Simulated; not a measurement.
# Cu₂O: infrared lines

Cuprite (Cu₂O), cubic, space group Pn3̄m (No. 224), with a = 4.176 Å. Zone-centre modes computed with LDA by linear response. Each line is drawn with a width of 12 cm⁻¹, chosen for the plot; the lines are those of transverse modes, and the longitudinal ones of polar modes lie higher.

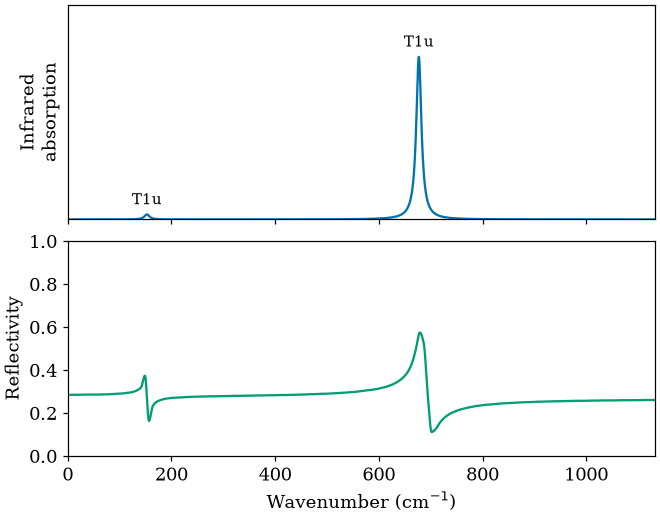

Of the 18 modes at the zone centre three are acoustic. The other 15 lie at six frequencies. In the infrared spectrum the T1u mode at 677.1 cm⁻¹ stands out. The vibrations raise the dielectric constant from 9.83 (electrons alone) to 10.79. The reflectivity treats each mode as an oscillator whose damping is assumed to be 2 % of its frequency.

Cost of the run (DFPT phonons, LDA, Cu2O, 6 atoms, k-mesh 6×6×6, cutoff 420 eV): 53 s of wall time on 8 threads of Arm Neoverse V1, shared host.
